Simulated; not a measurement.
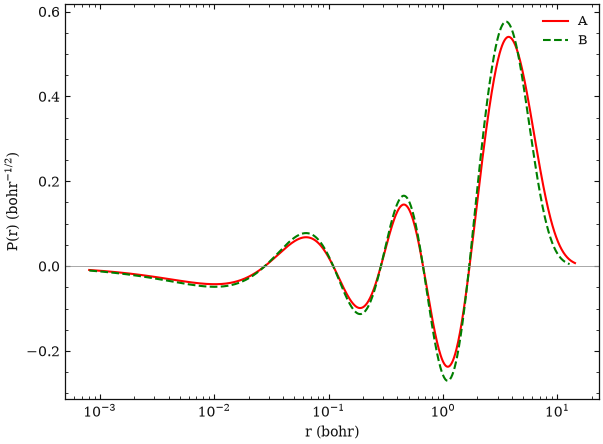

Two charge states of samarium were computed: Sm in [Xe] 4f6 6s2; Sm⁺ in [Xe] 4f6 6s1. Level of theory: scalar-relativistic Kohn-Sham, r2SCAN, spin-unpolarised, spherical densities, finite nucleus. Computed with the in-house radial solver.

The plot shows P(r) = r R(r) of the 6s orbital in both runs (large components where relativistic).

Q: Assign A and B.

Answer: A is Sm in [Xe] 4f6 6s2 (⟨r⟩ = 4.39 bohr, eigenvalue −3.65 eV); B is Sm⁺ in [Xe] 4f6 6s1 (⟨r⟩ = 4.01 bohr, eigenvalue −8.28 eV). Fewer electrons screen less, so the orbital shrinks.

Run times: of two timed runs behind this, the shorter needed 0.08 s of wall time and the longer 0.09 s, on one thread (processor not recorded).
